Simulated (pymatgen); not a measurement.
# Na₂CoS₂: X-ray and neutron lines compared

Na₂CoS₂ in the orthorhombic space group Ibam, a = 6.372 Å, b = 11.435 Å and c = 5.572 Å (computed by DFT). Both patterns were computed from this one structure by kinematic theory, for Cu Kα radiation (1.5418 Å) and neutrons of 2.0775 Å (nuclear scattering alone). The axis Q = 4π sin θ/λ doesn’t depend on the wavelength, so lines of the same planes stand at the same place.

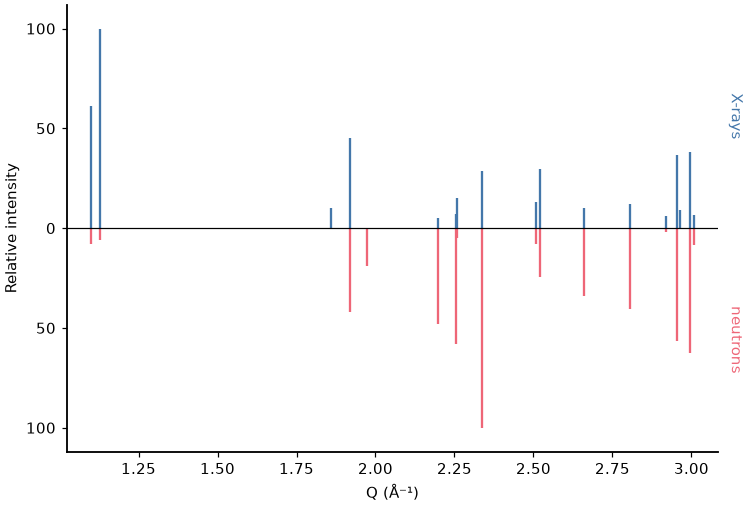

In the range that both cover, (110) (d = 5.566 Å) is the strongest line with X-rays and (211) (d = 2.688 Å) with neutrons. (211) goes from 29 % with X-rays to 100 % with neutrons. (110) goes from 100 % with X-rays to 6 % with neutrons. X-rays scatter from electrons, so Co with 27 of them outweighs Na with 11, and the atoms' scattering falls off towards high Q. Neutrons scatter from nuclei, without such a fall-off, and with scattering lengths that have nothing to do with the number of electrons: 2.5 fm for Co, 2.8 fm for S and 3.6 fm for Na. The X-ray pattern was computed with the atoms at rest, the neutron pattern with a B factor of 1.2 Å². Both patterns are scaled to their strongest line in the range shown; lines under about 1 % are missing. Whether Na₂CoS₂ takes this structure at room conditions isn't tested here.

What the underlying runs cost (pymatgen, Na2CoS2), all on 1 thread of Arm Neoverse V1, shared host:

| run | wall time |
| --- | --- |
| X-ray powder pattern | 1.7 s |
| neutron powder pattern | 1.5 s |
